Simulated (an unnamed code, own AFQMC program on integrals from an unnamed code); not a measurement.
**FeNH (singlet): AFQMC on the coupled-cluster ladder, def2-TZVPP**

How near does AFQMC come to the top of the ladder for FeNH (singlet)?

Program: unnamed code, Gaussian basis, and an in-house AFQMC program on its integrals; all values are calculated. Level of theory: def2-TZVPP, frozen cores. These are calculated values, not measurements.

The runs, in order: CCSD(T) on RHF; PBE (unrestricted); CCSDT(Q) on RHF; CCSD(T) on RHF; r2SCAN (unrestricted); PBE0 (unrestricted); B3LYP (unrestricted); wB97M-V (unrestricted); B2PLYP (unrestricted); Phaseless AFQMC, single-determinant trial on RHF; Free-projection AFQMC, CISD trial on RHF; UHF; Phaseless AFQMC, CISD trial on UHF; Phaseless AFQMC, single-determinant trial on UHF.

4 further runs of the same task are left out: 2 for a known fault of the program, 2 that didn't finish.

## (1) The system

The geometry is a PBE0/def2-TZVP stationary point (not a proven minimum).

3 atoms, charge 0, spin multiplicity 1.

Atoms are counted from 1 here; the program's logs count them from 0.

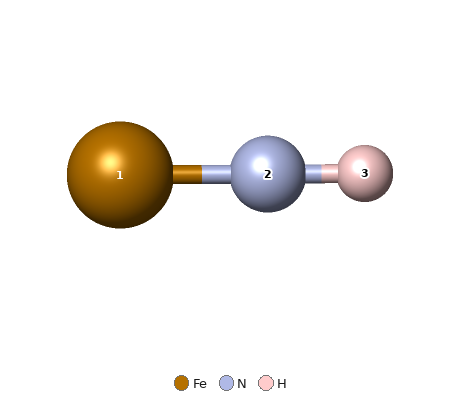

The structure; iron orange, nitrogen light blue, hydrogen pink; atoms are numbered from 1 in the order of the file.

## (2) CCSD(T) on RHF

Contents of in.yaml:

```yaml
crystal:
  periodic: [false, false, false]
  atoms:
    - {symbol: Fe, position_ang: [0.000000, 0.000000, 1.375554]}
    - {symbol: N, position_ang: [0.000000, 0.000000, -0.178178]}
    - {symbol: H, position_ang: [0.000000, 0.000000, -1.197376]}
basis:
  gaussian: {orbitals: def2-TZVPP}
magnetization: {spin_polarized: false}
correlation: {method: ccsd_t, electrons: outside_noble_gas, hamiltonian_folder: ham}
```

Command:

```bash
dft run in.yaml --threads 1 --pin off --events-out ev --progress --plain --max-ram 16896MiB --backend cuda --devices 0, --max-vram 18GiB
```

Output, shortened:

```text
Functional definition: HF
  name "HF"
  cite "Fock, Z. Phys. 61, 126 (1930) doi:10.1007/BF01340294"
  parent pbe
[...]
731 factors; integrals over basis functions are off by at most 1.3e-3 eV
[...]
mean field -35842.18780494 eV, -1317.1761071239 hartree, gradient 2.3e-6 eV, S^2 0.000000; 10 other end points of the search recorded, 0 dependent functions left out; unrestricted orbitals would lower it
[...]
determinant -35842.18780494 eV, -1317.1761071239 hartree, with singles and doubles -35857.21594372 eV, -1317.7283810376 hartree
determinant -35841.90408993 eV, -1317.1656807898 hartree, with singles and doubles -35857.28326211 eV, -1317.7308549430 hartree
determinant -35841.69075756 eV, -1317.1578409697 hartree, with singles and doubles -35856.09256841 eV, -1317.6870977567 hartree
determinant -35840.57924838 eV, -1317.1169937609 hartree, with singles and doubles -35855.69846423 eV, -1317.6726146950 hartree
determinant -35840.56817051 eV, -1317.1165866568 hartree, with singles and doubles -35853.62028051 eV, -1317.5962428522 hartree
determinant -35842.18780494 eV, -1317.1761071239 hartree, with singles and doubles -35857.31292075 eV, -1317.7319448778 hartree
determinant -35841.90408993 eV, -1317.1656807898 hartree, with singles and doubles -35857.30692937 eV, -1317.7317246989 hartree
[...]
unrestricted determinant -35845.42734121 eV, -1317.2951578862 hartree, S^2 2.7978
10 core orbitals not correlated: weight in the atoms' cores, before any rotation towards them, 0.998 or more for the frozen orbitals, at most 0.000 for the correlated occupied ones
reference -35841.90408993 eV, -1317.1656807898 hartree; 7, 7 occupied and 92, 92 virtual orbitals, 731 factors
second order -15.14976708 eV of doubles, -0.00000000 eV of singles
cycle   1  -15.40283565 eV  change    3.8e-6 eV  update   4.5e-6
perturbative correction -1.48330549 eV, -0.0545104712 hartree
Total energy: -35858.79023107 eV, -1317.7862350308 hartree
```

Run time: 14 s. Hardware: 1 × NVIDIA H100 80GB HBM3 with 1 thread of AMD EPYC 7R13 (Zen 3), shared host; peak host memory 0.84 GiB.

From the report: correlation -16.8861 eV; T1 0.120; largest double amplitude 0.10.

This run also writes the integrals to the folder ham.

## (3) PBE (unrestricted)

Edit in.yaml of step 2 so:

```diff
@@ -8,3 +8,4 @@
   gaussian: {orbitals: def2-TZVPP}
-magnetization: {spin_polarized: false}
-correlation: {method: ccsd_t, electrons: outside_noble_gas, hamiltonian_folder: ham}
+magnetization: {spin_polarized: true, initial_magnetization: 0}
+hamiltonian: {xc: {name: PBE}}
+output: {orbitals: {seedname: orbitals}}
```

Command:

```bash
dft run in.yaml --threads 1 --pin off --events-out ev --progress --plain --max-ram 5632MiB --backend cpu
```

Output, shortened:

```text
Functional definition: PBE
  name "PBE"
  cite "Perdew, Burke & Ernzerhof, Phys. Rev. Lett. 77, 3865 (1996) doi:10.1103/PhysRevLett.77.3865"
  parent pbe
[...]
685 factors; their error is unknown
[...]
mean field -35883.59809798 eV, -1318.6979073244 hartree, gradient 1.1e-5 eV, S^2 1.275549; 23 other end points of the search recorded, 0 dependent functions left out
reference -35883.59813153 eV, -1318.6979085572 hartree; 17, 17 occupied and 92, 92 virtual orbitals, 685 factors
Total energy: -35883.59813153 eV, -1318.6979085572 hartree
```

It took 29 s on 1 thread of AMD EPYC 7R13 (Zen 3), shared host; peak memory 0.73 GiB.

From the report: ⟨S²⟩ of the determinant 1.276 (pure singlet: 0.00). The determinant is far from a pure spin state, so its energy mixes those of several spin states (harmless only where they are near-degenerate, as at dissociation).

## (4) CCSDT(Q) on RHF

Edit in.yaml of step 3 so:

```diff
@@ -8,4 +8,3 @@
   gaussian: {orbitals: def2-TZVPP}
-magnetization: {spin_polarized: true, initial_magnetization: 0}
-hamiltonian: {xc: {name: PBE}}
-output: {orbitals: {seedname: orbitals}}
+magnetization: {spin_polarized: false}
+correlation: {method: ccsdt_q, electrons: outside_noble_gas}
```

Command:

```bash
dft run in.yaml --threads 1 --pin off --events-out ev --progress --plain --max-ram 16896MiB --backend cuda --devices 0, --max-vram 18GiB
```

Output, shortened:

```text
Functional definition: HF
  name "HF"
  cite "Fock, Z. Phys. 61, 126 (1930) doi:10.1007/BF01340294"
  parent pbe
[...]
1365 factors; integrals over basis functions are off by at most 1.8e-7 eV
[...]
mean field -35842.18783589 eV, -1317.1761082615 hartree, gradient 2.3e-6 eV, S^2 0.000000; 10 other end points of the search recorded, 0 dependent functions left out; unrestricted orbitals would lower it
[...]
determinant -35842.18783589 eV, -1317.1761082615 hartree, with singles and doubles -35857.21599235 eV, -1317.7283828247 hartree
determinant -35841.90413317 eV, -1317.1656823788 hartree, with singles and doubles -35857.28331675 eV, -1317.7308569511 hartree
determinant -35841.69079271 eV, -1317.1578422616 hartree, with singles and doubles -35856.09256366 eV, -1317.6870975820 hartree
determinant -35840.57927455 eV, -1317.1169947225 hartree, with singles and doubles -35855.69835709 eV, -1317.6726107576 hartree
[...]
determinant -35842.18783589 eV, -1317.1761082615 hartree, with singles and doubles -35857.31294909 eV, -1317.7319459196 hartree
determinant -35841.90413317 eV, -1317.1656823788 hartree, with singles and doubles -35857.30696148 eV, -1317.7317258789 hartree
unrestricted determinant -35845.42736970 eV, -1317.2951589332 hartree, S^2 2.7978
10 core orbitals not correlated: weight in the atoms' cores, before any rotation towards them, 0.998 or more for the frozen orbitals, at most 0.000 for the correlated occupied ones
reference -35841.90413317 eV, -1317.1656823788 hartree; 7, 7 occupied and 92, 92 virtual orbitals, 1365 factors
second order -15.14978145 eV of doubles, -0.00000000 eV of singles
cycle   1  -12.94321459 eV  change     2.2e0 eV  update   3.5e-1
[...]
cycle  40  -16.83950883 eV  change    3.4e-7 eV  update   4.6e-7
perturbative correction -0.41145936 eV, -0.0151208524 hartree
WARN: the results are in doubt because among natural orbitals full CI differs from the method by +0.114 eV
Total energy: -35859.15510136 eV, -1317.7996437666 hartree
In doubt: among natural orbitals full CI differs from the method by +0.114 eV
```

It took 39 s on 1 × NVIDIA H100 80GB HBM3 with 1 thread of AMD EPYC 7R13 (Zen 3), shared host; peak host memory 0.91 GiB.

From the report: correlation -17.2510 eV; T1 0.127; largest double amplitude 0.15. The program marks this result as in doubt; its last lines say why.

## (5) CCSD(T) on RHF

Edit in.yaml of step 4 so:

```diff
@@ -7,4 +7,4 @@
 basis:
-  gaussian: {orbitals: def2-TZVPP}
+  gaussian: {orbitals: "def2-QZVPP.json"}
 magnetization: {spin_polarized: false}
-correlation: {method: ccsdt_q, electrons: outside_noble_gas}
+correlation: {method: ccsd_t, electrons: outside_noble_gas}
```

The command is unchanged.

Output, shortened:

```text
Functional definition: HF
  name "HF"
  cite "Fock, Z. Phys. 61, 126 (1930) doi:10.1007/BF01340294"
  parent pbe
[...]
1227 factors; integrals over basis functions are off by at most 1.2e-3 eV
[...]
mean field -35843.00394929 eV, -1317.2060998756 hartree, gradient 2.1e-6 eV, S^2 0.000000; 10 other end points of the search recorded, 0 dependent functions left out; unrestricted orbitals would lower it
[...]
determinant -35843.00394929 eV, -1317.2060998756 hartree, with singles and doubles -35858.82065689 eV, -1317.7873531590 hartree
determinant -35842.72079721 eV, -1317.1956942287 hartree, with singles and doubles -35858.87872152 eV, -1317.7894869947 hartree
determinant -35842.52801700 eV, -1317.1886096868 hartree, with singles and doubles -35857.71924401 eV, -1317.7468769822 hartree
determinant -35841.45163480 eV, -1317.1490533706 hartree, with singles and doubles -35855.32980859 eV, -1317.6590668502 hartree
determinant -35841.39470915 eV, -1317.1469613913 hartree, with singles and doubles -35857.29942250 eV, -1317.7314488263 hartree
determinant -35843.00394929 eV, -1317.2060998756 hartree, with singles and doubles -35858.81714686 eV, -1317.7872241679 hartree
determinant -35842.72079721 eV, -1317.1956942287 hartree, with singles and doubles -35858.81386142 eV, -1317.7871034302 hartree
[...]
unrestricted determinant -35846.22905105 eV, -1317.3246201794 hartree, S^2 2.8024
10 core orbitals not correlated: weight in the atoms' cores, before any rotation towards them, 0.998 or more for the frozen orbitals, at most 0.000 for the correlated occupied ones
reference -35842.72079721 eV, -1317.1956942287 hartree; 7, 7 occupied and 170, 170 virtual orbitals, 1227 factors
second order -15.98517387 eV of doubles, -0.00000000 eV of singles
cycle   1  -16.09305146 eV  change    1.3e-5 eV  update   4.4e-6
perturbative correction -1.60527295 eV, -0.0589926928 hartree
Total energy: -35860.41912161 eV, -1317.8460956542 hartree
```

It took 43 s on 1 × NVIDIA H100 80GB HBM3 with 1 thread of AMD EPYC 7R13 (Zen 3), shared host; peak host memory 0.99 GiB.

From the report: correlation -17.6983 eV; T1 0.119; largest double amplitude 0.08.

## (6) r2SCAN (unrestricted)

Edit in.yaml of step 5 so:

```diff
@@ -7,4 +7,4 @@
 basis:
-  gaussian: {orbitals: "def2-QZVPP.json"}
-magnetization: {spin_polarized: false}
-correlation: {method: ccsd_t, electrons: outside_noble_gas}
+  gaussian: {orbitals: def2-TZVPP}
+magnetization: {spin_polarized: true, initial_magnetization: 0}
+hamiltonian: {xc: {name: r2SCAN}}
```

Command:

```bash
dft run in.yaml --threads 1 --pin off --events-out ev --progress --plain --max-ram 5632MiB --backend cpu
```

Output, shortened:

```text
Functional definition: r2SCAN
  name "r2SCAN"
  cite "Furness, Kaplan, Ning, Perdew & Sun, J. Phys. Chem. Lett. 11, 8208 (2020) doi:10.1021/acs.jpclett.0c02405"
  cite "Furness, Kaplan, Ning, Perdew & Sun, J. Phys. Chem. Lett. 11, 9248 (2020) doi:10.1021/acs.jpclett.0c03077"
  parent r2scan
[...]
685 factors; their error is unknown
[...]
mean field -35889.93714092 eV, -1318.9308628556 hartree, gradient 3.0e-6 eV, S^2 1.464388; 24 other end points of the search recorded, 0 dependent functions left out
reference -35889.93715812 eV, -1318.9308634877 hartree; 17, 17 occupied and 92, 92 virtual orbitals, 685 factors
Total energy: -35889.93715812 eV, -1318.9308634877 hartree
```

Run time: 80 s. Hardware: 1 thread of AMD EPYC 7R13 (Zen 3), shared host; peak memory 0.73 GiB.

From the report: ⟨S²⟩ of the determinant 1.464 (pure singlet: 0.00). The determinant is far from a pure spin state, so its energy mixes those of several spin states (harmless only where they are near-degenerate, as at dissociation).

## (7) PBE0 (unrestricted)

Edit in.yaml of step 6 so:

```diff
@@ -9,2 +9,3 @@
 magnetization: {spin_polarized: true, initial_magnetization: 0}
-hamiltonian: {xc: {name: r2SCAN}}
+hamiltonian: {xc: {name: PBE0}}
+output: {orbitals: {seedname: orbitals}}
```

Same command.

Output, shortened:

```text
Functional definition: PBE0
  name "PBE0"
  cite "Adamo & Barone, J. Chem. Phys. 110, 6158 (1999) doi:10.1063/1.478522"
  cite "Perdew, Burke & Ernzerhof, Phys. Rev. Lett. 77, 3865 (1996) doi:10.1103/PhysRevLett.77.3865"
  parent pbe
[...]
754 factors; their error is unknown
[...]
mean field -35882.60361333 eV, -1318.6613606876 hartree, gradient 1.3e-5 eV, S^2 1.495382; 22 other end points of the search recorded, 0 dependent functions left out
reference -35882.60363985 eV, -1318.6613616623 hartree; 17, 17 occupied and 92, 92 virtual orbitals, 754 factors
Total energy: -35882.60363985 eV, -1318.6613616623 hartree
```

It took 46 s on 1 thread of AMD EPYC 7R13 (Zen 3), shared host; peak memory 1.6 GiB.

From the report: ⟨S²⟩ of the determinant 1.495 (pure singlet: 0.00). The determinant is far from a pure spin state, so its energy mixes those of several spin states (harmless only where they are near-degenerate, as at dissociation).

## (8) B3LYP (unrestricted)

Edit in.yaml of step 7 so:

```diff
@@ -9,3 +9,2 @@
 magnetization: {spin_polarized: true, initial_magnetization: 0}
-hamiltonian: {xc: {name: PBE0}}
-output: {orbitals: {seedname: orbitals}}
+hamiltonian: {xc: {name: B3LYP}}
```

The command is unchanged.

Output, shortened:

```text
Functional definition: B3LYP
  name "B3LYP"
  cite "Stephens, Devlin, Chabalowski & Frisch, J. Phys. Chem. 98, 11623 (1994) doi:10.1021/j100096a001"
  cite "Becke, Phys. Rev. A 38, 3098 (1988) doi:10.1103/PhysRevA.38.3098"
  cite "Lee, Yang & Parr, Phys. Rev. B 37, 785 (1988) doi:10.1103/PhysRevB.37.785"
  cite "Vosko, Wilk & Nusair, Can. J. Phys. 58, 1200 (1980) doi:10.1139/p80-159"
[...]
744 factors; their error is unknown
[...]
mean field -35891.76872494 eV, -1318.9981723270 hartree, gradient 8.1e-6 eV, S^2 1.401902; 19 other end points of the search recorded, 0 dependent functions left out
reference -35891.76890950 eV, -1318.9981791093 hartree; 17, 17 occupied and 92, 92 virtual orbitals, 744 factors
Total energy: -35891.76890950 eV, -1318.9981791093 hartree
```

Wall time 54 s (1 thread of AMD EPYC 7R13 (Zen 3), shared host); peak memory 1.6 GiB.

From the report: ⟨S²⟩ of the determinant 1.402 (pure singlet: 0.00). The determinant is far from a pure spin state, so its energy mixes those of several spin states (harmless only where they are near-degenerate, as at dissociation).

## (9) wB97M-V (unrestricted)

Edit in.yaml of step 8 so:

```diff
@@ -9,2 +9,3 @@
 magnetization: {spin_polarized: true, initial_magnetization: 0}
-hamiltonian: {xc: {name: B3LYP}}
+hamiltonian: {xc: {name: wB97M-V}}
+output: {orbitals: {seedname: orbitals}}
```

Same command.

Output, shortened:

```text
Functional definition: wB97M-V
  name "wB97M-V"
  cite "Mardirossian & Head-Gordon, J. Chem. Phys. 144, 214110 (2016) doi:10.1063/1.4952647"
  cite "Becke, J. Chem. Phys. 107, 8554 (1997) doi:10.1063/1.475007"
  cite "Vydrov & Van Voorhis, J. Chem. Phys. 133, 244103 (2010) doi:10.1063/1.3521275"
  # Of w^i u^j: cxij and so on, Table III.
[...]
  gx(w, u) = 1 - cx + cx01*u + cx10*w
  gss(w, u) = css00 + css04*u^4 + css10*w + css20*w^2 + css43*w^4*u^3
  gos(w, u) = cos00 + cos10*w + (cos20 + cos21*u)*w^2 + (cos60 + cos61*u)*w^6
[...]
      + integral(e_c_pw_mod_opposite_spin*gos(b97_w_opposite, b97_u_opposite)) + vv10(b, c)
729 factors; their error is unknown
115 factors; integrals over basis functions are off by at most 7.5e-5 eV
[...]
mean field -35887.81387646 eV, -1318.8528343261 hartree, gradient 8.3e-6 eV, S^2 1.398882; 17 other end points of the search recorded, 0 dependent functions left out
reference -35887.81391722 eV, -1318.8528358239 hartree; 17, 17 occupied and 92, 92 virtual orbitals, 729 factors
Total energy: -35887.81391722 eV, -1318.8528358239 hartree
```

Wall time 1.7 min (1 thread of AMD EPYC 7R13 (Zen 3), shared host); peak memory 1.6 GiB.

From the report: ⟨S²⟩ of the determinant 1.399 (pure singlet: 0.00). The determinant is far from a pure spin state, so its energy mixes those of several spin states (harmless only where they are near-degenerate, as at dissociation).

## (10) B2PLYP (unrestricted)

Edit in.yaml of step 9 so:

```diff
@@ -9,3 +9,3 @@
 magnetization: {spin_polarized: true, initial_magnetization: 0}
-hamiltonian: {xc: {name: wB97M-V}}
-output: {orbitals: {seedname: orbitals}}
+hamiltonian: {xc: {name: B2PLYP}}
+correlation: {electrons: outside_noble_gas}
```

Same command.

Output, shortened:

```text
Functional definition: B2PLYP
  name "B2PLYP"
  cite "Grimme, J. Chem. Phys. 124, 034108 (2006) doi:10.1063/1.2148954"
  cite "Becke, Phys. Rev. A 38, 3098 (1988) doi:10.1103/PhysRevA.38.3098"
  cite "Lee, Yang & Parr, Phys. Rev. B 37, 785 (1988) doi:10.1103/PhysRevB.37.785"
[...]
731 factors; integrals over basis functions are off by at most 1.3e-3 eV
[...]
mean field -35876.77265820 eV, -1318.4470770387 hartree, gradient 2.8e-6 eV, S^2 2.336027; 22 other end points of the search recorded, 0 dependent functions left out
10 core orbitals not correlated: weight in the atoms' cores, before any rotation towards them, 0.998 or more for the frozen orbitals, at most 0.001 for the correlated occupied ones
reference -35876.77277432 eV, -1318.4470813063 hartree; 7, 7 occupied and 92, 92 virtual orbitals, 731 factors
second order -16.60033009 eV of doubles, -0.00000000 eV of singles
Total energy: -35881.25486345 eV, -1318.6117950436 hartree
```

Wall time 1.9 min (1 thread of AMD EPYC 7R13 (Zen 3), shared host); peak memory 1.6 GiB.

From the report: ⟨S²⟩ of the determinant 2.336 (pure singlet: 0.00). The determinant is far from a pure spin state, so its energy mixes those of several spin states (harmless only where they are near-degenerate, as at dissociation).

## (11) Phaseless AFQMC, single-determinant trial on RHF

It reads the integrals that the CCSD(T) run on this determinant wrote.

Command:

```bash
afqmc ham --method phaseless --trial hf --walkers 2200 --populations 20 --least-time 40 --time-step 0.005 --steps-per-block 20 --equilibration-blocks 160 --max-blocks 4000 --target-error 0.0011 --factor-cut 1e-05 --seed 5943 --taylor-order 6
```

Output:

```text
orbitals 99  electrons 7 7  factors 708 of 731
reference energy -1317.16568079 Eh
CCSD correlation -0.56604395 Eh in 23 cycles, weight of the determinant in the CISD state 0.5671
energy of the start -1317.165681 Eh
 block  time / (1/Eh)  mean weight  energy / Eh
     1     0.100  1.0028  -1317.358961
     2     0.200  1.0046  -1317.456972
     3     0.300  1.0052  -1317.519347
     4     0.400  1.0031  -1317.567068
     5     0.500  1.0032  -1317.594820
     6     0.600  1.0029  -1317.619178
     7     0.700  1.0025  -1317.638628
     8     0.800  1.0014  -1317.653786
     9     0.900  1.0007  -1317.657485
    10     1.000  1.0009  -1317.663835
    19     1.900  1.0001  -1317.715717
    28     2.800  0.9994  -1317.737722
    37     3.700  0.9996  -1317.726832
    46     4.600  0.9997  -1317.752359
    55     5.500  1.0005  -1317.790855
    64     6.400  0.9988  -1317.787880
    73     7.300  0.9999  -1317.796881
    82     8.200  0.9992  -1317.761150
    91     9.100  0.9996  -1317.787682
   100    10.000  1.0005  -1317.776752
   109    10.900  1.0005  -1317.800613
   118    11.800  0.9994  -1317.767902
   127    12.700  1.0002  -1317.769110
   136    13.600  1.0004  -1317.789327
   145    14.500  1.0000  -1317.792209
   154    15.400  1.0005  -1317.791220
   163    16.300  0.9992  -1317.776729
   172    17.200  0.9998  -1317.763774
   181    18.100  1.0001  -1317.795762
   190    19.000  0.9992  -1317.788145
   199    19.900  1.0001  -1317.769126
   208    20.800  0.9996  -1317.781620
   217    21.700  1.0003  -1317.775782
   226    22.600  0.9989  -1317.773339
   235    23.500  0.9999  -1317.779425
   244    24.400  1.0010  -1317.774841
   253    25.300  0.9996  -1317.779183
   262    26.200  1.0011  -1317.800138
   271    27.100  0.9996  -1317.798252
   280    28.000  0.9999  -1317.820665
   289    28.900  1.0000  -1317.788618
   298    29.800  1.0002  -1317.778818
   307    30.700  1.0003  -1317.798515
   316    31.600  0.9994  -1317.798926
   325    32.500  0.9998  -1317.771742
   334    33.400  1.0004  -1317.780760
   343    34.300  0.9998  -1317.777503
   352    35.200  0.9999  -1317.794475
   361    36.100  0.9999  -1317.797007
   370    37.000  0.9997  -1317.828955
error from the spread of 20 populations
energy -1317.788751 +/- 0.001894 Eh
```

Energy -35858.8587 ± 0.0515 eV. Caveats: constraint bias not in the error; error above the target.

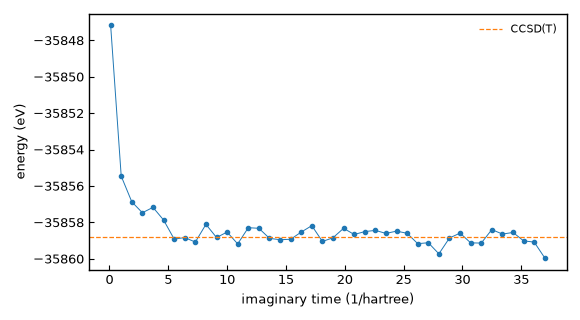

Block energies along the walk.

## (12) Free-projection AFQMC, CISD trial on RHF

It reads the integrals that the CCSD(T) run on this determinant wrote.

Command:

```bash
afqmc ham --method free --trial cisd --walkers 2200 --time-step 0.03 --max-blocks 4000 --target-error 0.00044 --factor-cut 1e-05 --seed 7678 --times 0,0.21,0.42,0.81,1.2,1.8,2.4,3 --taylor-order 8
```

Output:

```text
orbitals 99  electrons 7 7  factors 708 of 731
reference energy -1317.16568079 Eh
CCSD correlation -0.56604395 Eh in 23 cycles, weight of the determinant in the CISD state 0.5671
repeat  energy at the last time / Eh  error
    10  -1317.801280  0.013061
    20  -1317.792792  0.008759
    30  -1317.785729  0.006617
time / (1/Eh)  energy / Eh  error  mean overlap
  0.00  -1317.731210  0.000957  1.7635
  0.21  -1317.751500  0.000788  1.7625
  0.42  -1317.760157  0.000731  1.7647
  0.81  -1317.767162  0.000855  1.7891
  1.20  -1317.773041  0.001157  1.8074
  1.80  -1317.775921  0.002295  1.8461
  2.40  -1317.784555  0.003669  1.8552
  3.00  -1317.784548  0.005510  1.8993
energy -1317.784548 +/- 0.005510 Eh
```

Energy -35858.7443 ± 0.1499 eV. The run doesn't count as converged. Caveats: remainder of the start not in the error; error above the target.

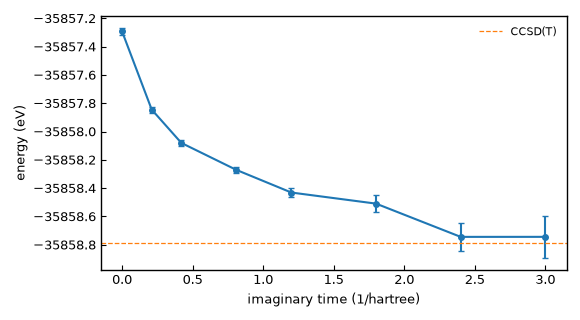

Energy against projection time, with error bars.

(Part 1 of 2 ends here.)
